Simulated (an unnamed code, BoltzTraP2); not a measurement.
## Strain and the band edges of CaGaSiH

Wanted: volume and shear deformation potentials of CaGaSiH, with elastic constants from the same runs.

Main program and level: unnamed code; DFT PBEsol, scalar-relativistic, plane waves, PAW.

**1. Set-up**

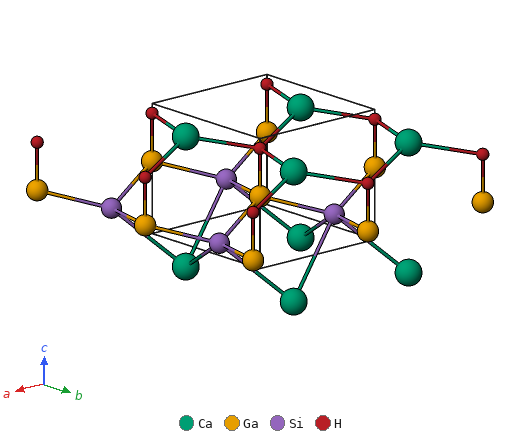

The starting structure, seen from a free direction (calcium teal, gallium orange, silicon purple, hydrogen red). 2×2×1 cells are drawn. Some periodic images of atoms are drawn too.

**2. Run at the given cell**

The cell keeps its given size, so that the results do not carry the functional's error in volume. The ions relax in it.

input.yaml

```yaml
crystal:
  lattice:
    - [4.0911, 0.0, 0.0]
    - [-2.04555, 3.542997, 0.0]
    - [0.0, 0.0, 4.7628]
  atoms:
    - { symbol: Ca, position: [0.333333, 0.666667, 0.0] }
    - { symbol: Ga, position: [0.0, 0.0, 0.5568] }
    - { symbol: Si, position: [0.666667, 0.333333, 0.4337] }
    - { symbol: H, position: [0.0, 0.0, 0.925] }
kpoints:
  mp_grid: { grid: [12, 12, 8] }
hamiltonian:
  xc: pbesol
scf:
  occupations: { method: gaussian, width: 0.01 }
output:
  forces: true
  stress: true
  eigenvalues: true
  populations: true
  write_density: true
  write_potential: true
  elf: true
  volumetric_format: npy
relax:
  adjacent_minimum: "off"
  f_tol: 0.001
  max_steps: 60
```

The run is started by

```
$ dft run input.yaml --threads 2 --pin off --max-ram 5120MiB --backend cpu --events-out ev --progress --plain --runs-dir out
```

Numbers of over 12 decimals in the logs are rounded to 6 here.

The log of the run:

```text
[...]
atoms:
    - { symbol: Ca, position: [0.333333, 0.666667, -0.00187994] }
    - { symbol: Ga, position: [0, 0, 0.556423] }
    - { symbol: Si, position: [0.666667, 0.333333, 0.435067] }
    - { symbol: H, position: [0, 0, 0.925890] }
--- Löwdin populations: 4 sites ---
  site symbol       q [e]
     0     Ca      8.2655
     1     Ga     13.5339
     2     Si      4.6175
     3      H      1.2781
  spilling = 0.010896 (of n_electrons = 28.000000)
[key lines of the parts left out:]
SCF converged after 2 iterations
Free energy (F): -6175.736582 eV
Fermi energy:    8.046334 eV
P = ⅓ Tr σ = -2.3056 GPa (-23.056 kbar)
```

It took 38 s on 2 threads of Arm Neoverse V2, shared host; peak memory 0.5 GiB; 76 s of CPU time.

Step by step:

| step | energy less that of the first step (eV) | largest force component (eV/Å) |
| --- | --- | --- |
| 1 | 0.0000 | 0.0300 |
| 2 | 0.0005 | 0.0620 |
| 3 | -0.0002 | 0.0106 |
| 4 | -0.0003 | 0.0047 |
| 5 | -0.0003 | 0.0007 |
| 6 | -0.0003 | 0.0007 |

Relaxation step 2 was tried and not accepted.

The run keeps the 6 symmetry operations that it works with, so distortions that break them were not tested.

Final coordinates:

```xyz
4
Lattice="4.0911 0.0000 0.0000 -2.0456 3.5430 0.0000 0.0000 0.0000 4.7628" Properties=species:S:1:pos:R:3 pbc="T T T"
Ca    0.0000    2.3620   -0.0090
Ga    0.0000    0.0000    2.6501
Si    2.0456    1.1810    2.0721
H     0.0000    0.0000    4.4098
```

Numbers from this step:

| Property | Result |
| --- | --- |
| free energy | -6175.7366 eV |
| pressure | -2.306 GPa |
| energy per atom | -1543.9341 eV |
| volume per atom | 17.26 Å³ |
| VBM k | 0, 0, -0.5 |
| CBM k | 0, -0.5, 0 |
| gap on the ground-state mesh | 0.1673 eV |
| direct gap on the ground-state mesh | 1.292 eV |

First to last step the energy falls by 0.000 eV; the largest move, 0.009 Å, is that of Ca1.

**3. Effective masses**

Central differences along 13 directions give the curvature at each extremum. Two step lengths are used, which the caption names.

input.yaml

```yaml
crystal:
  lattice:
    - [4.0911002717, 0.0, 0.0]
    - [-2.0455501358, 3.5429967647, 0.0]
    - [0.0, 0.0, 4.7628]
  atoms:
    - { symbol: Ca, position: [0.3333333333, 0.6666666667, -0.001879937] }
    - { symbol: Ga, position: [0.0, 0.0, 0.5564226701] }
    - { symbol: Si, position: [0.6666666667, 0.3333333333, 0.4350671662] }
    - { symbol: H, position: [0.0, 0.0, 0.9258901007] }
kpoints:
  mp_grid: { grid: [12, 12, 8] }
hamiltonian:
  xc: pbesol
scf:
  occupations: { method: gaussian, width: 0.01 }
  n_extra_bands: 10
output:
  eigenvalues: true
  eigenstates:
    kpoints:
      - [0.0, -0.5, 0.0]
      - [0.005208951, -0.502604475, 0.0]
      - [0.0, -0.495488916, 0.0]
      - [0.0, -0.5, 0.006064185]
      - [0.003683284, -0.498651824, 0.0]
      - [0.003683284, -0.50503146, 0.0]
      - [0.003683284, -0.501841642, 0.004288027]
      - [0.003683284, -0.501841642, -0.004288027]
      [... 204 more points cut here ...]
checkpoint:
  read: start.run
  write: ck
  compress: false
  write_wavefunctions: false
  write_every: 100000
```

The log of the run:

```text
Warning: checkpoint.read: basis.xc_grid differs: saved 2, current 1 (points along each axis for each point of the dense box; where the key is left out runs that use forces, runs that use the stress, dielectric runs by a finite field, finite-displacement phonons, runs of phonons.displacement_patterns under a GGA or a meta-GGA, phonons by method: dfpt, dielectric runs by the response, runs on support functions, runs on [...]
[...]
--- Band table (eV; the first three rows and the last of 131) ---
  k-point 0: bands = [... 10 lower, 3.2207, 5.6438, 7.0866, 7.0866, 8.9310, 10.7814, 10.7814, 11.3598, ... 6 higher]
  k-point 1: bands = [... 10 lower, 2.7826, 6.0899, 7.1483, 7.1483, 9.0327, 10.3273, 10.3273, 11.3181, ... 6 higher]
  k-point 2: bands = [... 10 lower, 1.9979, 6.8973, 7.3169, 7.3169, 9.2755, 9.8129, 9.8129, 10.8511, ... 6 higher]
  k-point 130: bands = [... 10 lower, 0.5122, 3.1378, 4.1308, 5.9638, 9.4265, 11.4683, 11.5392, 11.7723, ... 6 higher]
[key lines of the parts left out:]
SCF converged after 3 iterations
Free energy (F): -6175.736594 eV
Fermi energy:    8.046350 eV
```

Elapsed: 17 s, on 2 threads; peak memory 0.5 GiB.

This step gave:

* gap: 0.1672 eV
* gap on the ground-state mesh: 0.1672 eV
* least direct gap at the extrema: 1.292 eV

Principal masses from central differences at 0.008 and 0.03 1/Å; none where several bands meet, where no mass tensor could be fitted or where the gap at the point is too small for a parabola. Band extrema:

| band | point | k1 | k2 | k3 | valleys in the zone | degeneracy | E - E_VBM (eV) | direct gap there (eV) | m1 (m_e) | m2 (m_e) | m3 (m_e) | DOS mass of one valley (m_e) | conductivity mass (m_e) | non-parabolicity (1/eV) |
| --- | --- | --- | --- | --- | --- | --- | --- | --- | --- | --- | --- | --- | --- | --- |
| conduction | M | 0 | -0.5 | 0 | 3 | 1 | 0.1672 | 1.292 | 0.129 | 0.278 | 2.65 | 0.457 | 0.256 | - |
| conduction | K | 0.3333 | 0.3333 | 0 | 2 | 1 | 0.3496 | 1.337 | 0.182 | 0.6 | 0.6 | 0.403 | 0.34 | - |
| conduction | Γ | 0 | 0 | 0 | 1 | 1 | 0.968 | 1.844 | 0.108 | 0.108 | 0.977 | 0.225 | 0.153 | 0.61 |
| valence | A | 0 | 0 | -0.5 | 1 | 1 | 0 | 1.341 | 0.254 | 0.32 | 0.32 | 0.296 | 0.294 | - |

The refined gap is 0.167 eV, within a few meV of the value on the ground-state mesh.

**4. Strained cell: uniform, +0.5 %**

Uniform scaling of the cell gives the volume potentials and the stiffness against it.

The cell differs from the one that the last finished run ended in (a 4.091 → 4.112 Å, b 4.091 → 4.112 Å, c 4.763 → 4.787 Å).

input.yaml

```yaml
crystal:
  lattice:
    - [4.111555773, 0.0, 0.0]
    - [-2.0557778865, 3.5607117485, 0.0]
    - [0.0, 0.0, 4.786614]
  atoms:
    - { symbol: Ca, position: [0.3333333333, 0.6666666667, -0.001879937] }
    - { symbol: Ga, position: [0.0, 0.0, 0.5564226701] }
    - { symbol: Si, position: [0.6666666667, 0.3333333333, 0.4350671662] }
    - { symbol: H, position: [0.0, 0.0, 0.9258901007] }
kpoints:
  mp_grid: { grid: [9, 9, 6] }
hamiltonian:
  xc: pbesol
scf:
  occupations: { method: gaussian, width: 0.01 }
  n_extra_bands: 7
output:
  forces: true
  stress: true
  eigenvalues: true
  eigenstates:
    kpoints:
      - [0.5, 0.5, 0.0]
      - [0.0, 0.5, 0.0]
      - [0.5, 0.0, 0.0]
      - [0.333333333, 0.333333333, 0.0]
      - [0.0, 0.0, 0.5]
  write_potential: true
  volumetric_format: npy
relax:
  adjacent_minimum: "off"
  f_tol: 0.002
  max_steps: 30
```

The log of the run:

```text
[...]
Crystal: 4 atoms, lattice volume = 70.076 Å³
Basis set: ecut = 420 eV, 1347 PW (Γ), exchange–correlation on 60×60×64 points (8 copies of the dense FFT grid, shifted against one another)
Bands: 21, of which v1, the nominal top of the filled ones, is band 14 counted from 1 (13 counted from 0)
Symmetry: 6 space group operations
[...]
--- Relaxed structure (6 steps of the walk, 5 accepted, 0 SCFs on fresh bases) ---
  F+E_penalty+E_count = -6175.71768623 eV   max|allowed force component| = 4.857e-5 eV/Å
  atoms:
    - { symbol: Ca, position: [0.333333, 0.666667, -0.00126565] }
    - { symbol: Ga, position: [0, 0, 0.556486] }
    - { symbol: Si, position: [0.666667, 0.333333, 0.435707] }
    - { symbol: H, position: [0, 0, 0.924573] }
[key lines of the parts left out:]
SCF converged after 4 iterations
Free energy (F): -6175.717686 eV
Fermi energy:    7.917032 eV
P = ⅓ Tr σ = -3.1034 GPa (-31.034 kbar)
```

Wall time 21 s (2 threads); peak memory 0.43 GiB; 42 s of CPU time.

Relaxation path:

| step | energy less that of the first step (eV) | largest force component (eV/Å) |
| --- | --- | --- |
| 1 | 0.0000 | 0.0332 |
| 2 | -0.0001 | 0.0124 |
| 3 | -0.0001 | 0.0058 |
| 4 | -0.0001 | 0.0022 |
| 5 | -0.0001 | 0.0042 |
| 6 | -0.0001 | 0.0000 |

Relaxation step 5 was tried and not accepted.

The run keeps the 6 symmetry operations that it works with, so distortions that break them were not tested.

The relaxed structure:

```xyz
4
Lattice="4.1116 0.0000 0.0000 -2.0558 3.5607 0.0000 0.0000 0.0000 4.7866" Properties=species:S:1:pos:R:3 pbc="T T T"
Ca    0.0000    2.3738   -0.0061
Ga    0.0000    0.0000    2.6637
Si    2.0558    1.1869    2.0856
H     0.0000    0.0000    4.4256
```

From the run's Fermi level; bands 1 to 14 are filled. Levels at the listed points:

| k1 | k2 | k3 | band 12 (eV) | band 13 (eV) | band 14 (eV) | band 15 (eV) | band 16 (eV) | band 17 (eV) |
| --- | --- | --- | --- | --- | --- | --- | --- | --- |
| 0.5 | 0.5 | 0 | -3.571 | -2.167 | -1.211 | 0.0611 | 1.186 | 2.108 |
| 0 | 0.5 | 0 | -3.571 | -2.167 | -1.211 | 0.0611 | 1.186 | 2.108 |
| 0.5 | 0 | 0 | -3.571 | -2.167 | -1.211 | 0.0611 | 1.186 | 2.108 |
| 0.3333 | 0.3333 | 0 | -4.461 | -3.104 | -1.078 | 0.2647 | 1.965 | 3.092 |
| 0 | 0 | 0.5 | -0.443 | -0.443 | -0.1149 | 1.153 | 1.234 | 1.234 |

The pressure is -3.10 GPa.

First to last step the energy falls by 0.000 eV; the largest move, 0.006 Å, is that of H4.

**5. Strained cell: uniform, -0.5 %**

The same strain reversed: the difference of the two runs gives the linear term.

The cell differs from the one that the last finished run ended in (a 4.112 → 4.071 Å, b 4.112 → 4.071 Å, c 4.787 → 4.739 Å).

input.yaml: that of step 4 with these lines changed.

```diff
@@ -2,5 +2,5 @@
   lattice:
-    - [4.111555773, 0.0, 0.0]
-    - [-2.0557778865, 3.5607117485, 0.0]
-    - [0.0, 0.0, 4.786614]
+    - [4.0706447703, 0.0, 0.0]
+    - [-2.0353223852, 3.5252817809, 0.0]
+    - [0.0, 0.0, 4.738986]
   atoms:
```

The log of the run:

```text
[...]
Crystal: 4 atoms, lattice volume = 68.005 Å³
Basis set: ecut = 420 eV, 1323 PW (Γ), exchange–correlation on 60×60×64 points (8 copies of the dense FFT grid, shifted against one another)
Bands: 21, of which v1, the nominal top of the filled ones, is band 14 counted from 1 (13 counted from 0)
Symmetry: 6 space group operations
[...]
--- Relaxed structure (6 steps of the walk, 6 accepted, 0 SCFs on fresh bases) ---
  F+E_penalty+E_count = -6175.74747055 eV   max|allowed force component| = 2.222e-5 eV/Å
  atoms:
    - { symbol: Ca, position: [0.333333, 0.666667, -0.00248013] }
    - { symbol: Ga, position: [0, 0, 0.556319] }
    - { symbol: Si, position: [0.666667, 0.333333, 0.434476] }
    - { symbol: H, position: [0, 0, 0.927186] }
[key lines of the parts left out:]
SCF converged after 3 iterations
Free energy (F): -6175.747471 eV
Fermi energy:    8.234626 eV
P = ⅓ Tr σ = -1.4605 GPa (-14.605 kbar)
```

The job ended after 21 s (2 threads; peak memory 0.42 GiB; 41 s of CPU time).

The steps of the relaxation:

| step | energy less that of the first step (eV) | largest force component (eV/Å) |
| --- | --- | --- |
| 1 | 0.0000 | 0.0347 |
| 2 | -0.0001 | 0.0130 |
| 3 | -0.0001 | 0.0069 |
| 4 | -0.0001 | 0.0027 |
| 5 | -0.0001 | 0.0028 |
| 6 | -0.0001 | 0.0000 |

The run keeps the 6 symmetry operations that it works with, so distortions that break them were not tested.

Final coordinates:

```xyz
4
Lattice="4.0706 0.0000 0.0000 -2.0353 3.5253 0.0000 0.0000 0.0000 4.7390" Properties=species:S:1:pos:R:3 pbc="T T T"
Ca    0.0000    2.3502   -0.0118
Ga    0.0000    0.0000    2.6364
Si    2.0353    1.1751    2.0590
H     0.0000    0.0000    4.3939
```

From the run's Fermi level; bands 1 to 14 are filled. Levels at the listed points:

| k1 | k2 | k3 | band 12 (eV) | band 13 (eV) | band 14 (eV) | band 15 (eV) | band 16 (eV) | band 17 (eV) |
| --- | --- | --- | --- | --- | --- | --- | --- | --- |
| 0.5 | 0.5 | 0 | -3.616 | -2.205 | -1.262 | 0.0499 | 1.235 | 2.169 |
| 0 | 0.5 | 0 | -3.616 | -2.205 | -1.262 | 0.0499 | 1.235 | 2.169 |
| 0.5 | 0 | 0 | -3.616 | -2.205 | -1.262 | 0.0499 | 1.235 | 2.169 |
| 0.3333 | 0.3333 | 0 | -4.569 | -3.128 | -1.12 | 0.2114 | 1.987 | 3.14 |
| 0 | 0 | 0.5 | -0.4317 | -0.4317 | -0.1074 | 1.226 | 1.226 | 1.358 |

The pressure is -1.46 GPa.

From the first step to the last the energy fell by 0.000 eV, and the largest move was 0.006 Å (H4).

**6. Strained cell: along x, +0.5 %**

A stretch along x gives the potentials and stresses for that axis.

The cell differs from the one that the last finished run ended in (a 4.071 → 4.112 Å, b 4.071 → 4.096 Å, c 4.739 → 4.763 Å).

input.yaml: that of step 5 with these lines changed.

```diff
@@ -2,5 +2,5 @@
   lattice:
-    - [4.0706447703, 0.0, 0.0]
-    - [-2.0353223852, 3.5252817809, 0.0]
-    - [0.0, 0.0, 4.738986]
+    - [4.111555773, 0.0, 0.0]
+    - [-2.0557778865, 3.5429967647, 0.0]
+    - [0.0, 0.0, 4.7628]
   atoms:
```

The log of the run:

```text
[...]
Crystal: 4 atoms, lattice volume = 69.381 Å³
Basis set: ecut = 420 eV, 1347 PW (Γ), exchange–correlation on 60×60×64 points (8 copies of the dense FFT grid, shifted against one another)
Bands: 21, of which v1, the nominal top of the filled ones, is band 14 counted from 1 (13 counted from 0)
Symmetry: 2 space group operations
[...]
--- Relaxed structure (5 steps of the walk, 4 accepted, 0 SCFs on fresh bases) ---
  F+E_penalty+E_count = -6175.72950730 eV   max|allowed force component| = 5.557e-5 eV/Å
  atoms:
    - { symbol: Ca, position: [0.333672, 0.667344, -0.00176342] }
    - { symbol: Ga, position: [-2.2568823799172675e-5, -4.513764759834535e-5, 0.556264] }
    - { symbol: Si, position: [0.666288, 0.332577, 0.435254] }
    - { symbol: H, position: [6.192998266248694e-5, 0.00012386, 0.925745] }
[key lines of the parts left out:]
SCF converged after 3 iterations
Free energy (F): -6175.729507 eV
Fermi energy:    8.012780 eV
P = ⅓ Tr σ = -2.6364 GPa (-26.364 kbar)
```

Elapsed: 41 s, on 2 threads; peak memory 0.52 GiB.

Hardly anything moved in the relaxation; the energy changed by under 0.2 meV an atom.

From the run's Fermi level; bands 1 to 14 are filled. Levels at the listed points:

| k1 | k2 | k3 | band 12 (eV) | band 13 (eV) | band 14 (eV) | band 15 (eV) | band 16 (eV) | band 17 (eV) |
| --- | --- | --- | --- | --- | --- | --- | --- | --- |
| 0.5 | 0.5 | 0 | -3.565 | -2.162 | -1.213 | 0.0712 | 1.221 | 2.144 |
| 0 | 0.5 | 0 | -3.568 | -2.208 | -1.206 | 0.0431 | 1.21 | 2.156 |
| 0.5 | 0 | 0 | -3.565 | -2.162 | -1.213 | 0.0712 | 1.221 | 2.144 |
| 0.3333 | 0.3333 | 0 | -4.489 | -3.09 | -1.075 | 0.2616 | 1.991 | 3.108 |
| 0 | 0 | 0.5 | -0.4565 | -0.4217 | -0.0971 | 1.184 | 1.22 | 1.266 |

**7. Strained cell: along x, -0.5 %**

The same strain reversed: the difference of the two runs gives the linear term.

The cell differs from the one that the last finished run ended in (a 4.112 → 4.071 Å, b 4.096 → 4.086 Å, γ 120.1 → 119.9°).

input.yaml: that of step 6 with these lines changed.

```diff
@@ -2,4 +2,4 @@
   lattice:
-    - [4.111555773, 0.0, 0.0]
-    - [-2.0557778865, 3.5429967647, 0.0]
+    - [4.0706447703, 0.0, 0.0]
+    - [-2.0353223852, 3.5429967647, 0.0]
     - [0.0, 0.0, 4.7628]
```

The log of the run:

```text
[...]
Crystal: 4 atoms, lattice volume = 68.690 Å³
Basis set: ecut = 420 eV, 1347 PW (Γ), exchange–correlation on 60×60×64 points (8 copies of the dense FFT grid, shifted against one another)
Bands: 21, of which v1, the nominal top of the filled ones, is band 14 counted from 1 (13 counted from 0)
Symmetry: 2 space group operations
[...]
--- Relaxed structure (5 steps of the walk, 4 accepted, 0 SCFs on fresh bases) ---
  F+E_penalty+E_count = -6175.73953749 eV   max|allowed force component| = 1.544e-4 eV/Å
  atoms:
    - { symbol: Ca, position: [0.332980, 0.665961, -0.00199486] }
    - { symbol: Ga, position: [8.548920435333617e-6, 1.7097840870667257e-5, 0.556530] }
    - { symbol: Si, position: [0.667047, 0.334095, 0.434961] }
    - { symbol: H, position: [-3.6444463090242685e-5, -7.288892618048533e-5, 0.926005] }
[key lines of the parts left out:]
SCF converged after 4 iterations
Free energy (F): -6175.739537 eV
Fermi energy:    8.122157 eV
P = ⅓ Tr σ = -1.9731 GPa (-19.731 kbar)
```

The job ended after 40 s (2 threads; peak memory 0.52 GiB; 79 s of CPU time).

Hardly anything moved in the relaxation; the energy changed by under 0.2 meV an atom.

From the run's Fermi level; bands 1 to 14 are filled. Levels at the listed points:

| k1 | k2 | k3 | band 12 (eV) | band 13 (eV) | band 14 (eV) | band 15 (eV) | band 16 (eV) | band 17 (eV) |
| --- | --- | --- | --- | --- | --- | --- | --- | --- |
| 0.5 | 0.5 | 0 | -3.608 | -2.196 | -1.245 | 0.0548 | 1.213 | 2.146 |
| 0 | 0.5 | 0 | -3.605 | -2.149 | -1.252 | 0.0809 | 1.226 | 2.135 |
| 0.5 | 0 | 0 | -3.608 | -2.196 | -1.245 | 0.0548 | 1.213 | 2.146 |
| 0.3333 | 0.3333 | 0 | -4.526 | -3.127 | -1.108 | 0.2294 | 1.976 | 3.139 |
| 0 | 0 | 0.5 | -0.4404 | -0.4033 | -0.1113 | 1.218 | 1.255 | 1.329 |

**8. Strained cell: along z, +0.5 %**

A stretch along z gives the potentials and stresses for that axis.

The cell differs from the one that the last finished run ended in (a 4.071 → 4.091 Å, c 4.763 → 4.787 Å; other edges change by under 0.2 %).

input.yaml: that of step 7 with these lines changed.

```diff
@@ -2,5 +2,5 @@
   lattice:
-    - [4.0706447703, 0.0, 0.0]
-    - [-2.0353223852, 3.5429967647, 0.0]
-    - [0.0, 0.0, 4.7628]
+    - [4.0911002717, 0.0, 0.0]
+    - [-2.0455501358, 3.5429967647, 0.0]
+    - [0.0, 0.0, 4.786614]
   atoms:
```

The log of the run:

```text
[...]
Crystal: 4 atoms, lattice volume = 69.381 Å³
Basis set: ecut = 420 eV, 1347 PW (Γ), exchange–correlation on 60×60×64 points (8 copies of the dense FFT grid, shifted against one another)
Bands: 21, of which v1, the nominal top of the filled ones, is band 14 counted from 1 (13 counted from 0)
Symmetry: 6 space group operations
[...]
--- Relaxed structure (6 steps of the walk, 4 accepted, 0 SCFs on fresh bases) ---
  F+E_penalty+E_count = -6175.73006526 eV   max|allowed force component| = 3.908e-5 eV/Å
  atoms:
    - { symbol: Ca, position: [0.333333, 0.666667, -0.00149719] }
    - { symbol: Ga, position: [0, 0, 0.556728] }
    - { symbol: Si, position: [0.666667, 0.333333, 0.435437] }
    - { symbol: H, position: [0, 0, 0.924832] }
[key lines of the parts left out:]
SCF converged after 5 iterations
Free energy (F): -6175.730065 eV
Fermi energy:    8.020372 eV
P = ⅓ Tr σ = -2.4660 GPa (-24.660 kbar)
```

Wall time 22 s (2 threads); peak memory 0.43 GiB.

From the run's Fermi level; bands 1 to 14 are filled. Levels at the listed points:

| k1 | k2 | k3 | band 12 (eV) | band 13 (eV) | band 14 (eV) | band 15 (eV) | band 16 (eV) | band 17 (eV) |
| --- | --- | --- | --- | --- | --- | --- | --- | --- |
| 0.5 | 0.5 | 0 | -3.606 | -2.166 | -1.242 | 0.068 | 1.19 | 2.107 |
| 0 | 0.5 | 0 | -3.606 | -2.166 | -1.242 | 0.068 | 1.19 | 2.107 |
| 0.5 | 0 | 0 | -3.606 | -2.166 | -1.242 | 0.068 | 1.19 | 2.107 |
| 0.3333 | 0.3333 | 0 | -4.492 | -3.136 | -1.105 | 0.2378 | 1.955 | 3.127 |
| 0 | 0 | 0.5 | -0.4214 | -0.4214 | -0.1243 | 1.252 | 1.252 | 1.261 |

(Part 1 of 2 ends here.)

[Launcher and loader lines and one remark on files are left out of these logs.]

[Logs are printed without paths, hosts, clocks, repeated set-up lines and the standing remarks that a program may print on its own settings, such as how far it seeks lower states.]

[Hosts, paths, dates, database ids (printed as entryN), source tags and the programs' standing remarks are cut or masked in the printed files.]
